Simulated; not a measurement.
# Surface and inner atoms of Cu: density of states

A free-standing slab of Cu with (111) faces, 6 atomic layers thick. A PBEsol calculation by the program (a plane-wave cutoff of 420 eV and 18 × 18 × 1 k-points). Curves are smoothed (Gaussian, σ = 0.15 eV).

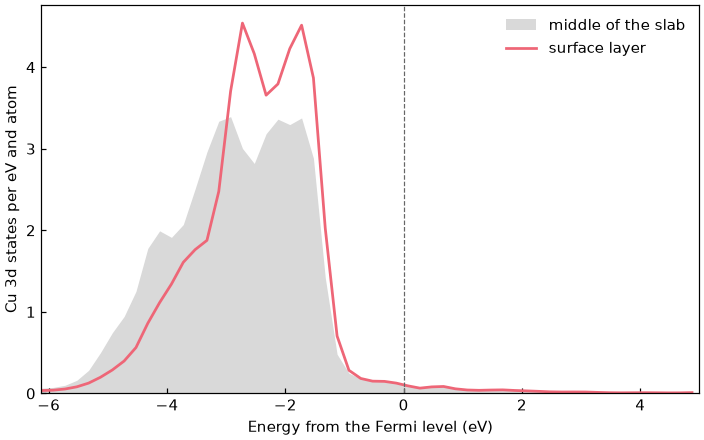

In the range drawn the filled Cu 3d states of a surface atom lie at −2.55 eV on average, those of an atom in the middle of the slab at −2.86 eV. At the Fermi level the two are alike to within a tenth.

So thin a slab has no true bulk in its middle.

Run time: 12 s on 8 threads of Arm Neoverse N1, shared host (SCF, states at listed k-points and DOS, PBEsol, Cu, 6 atoms, k-mesh 18×18×1, cutoff 420 eV).
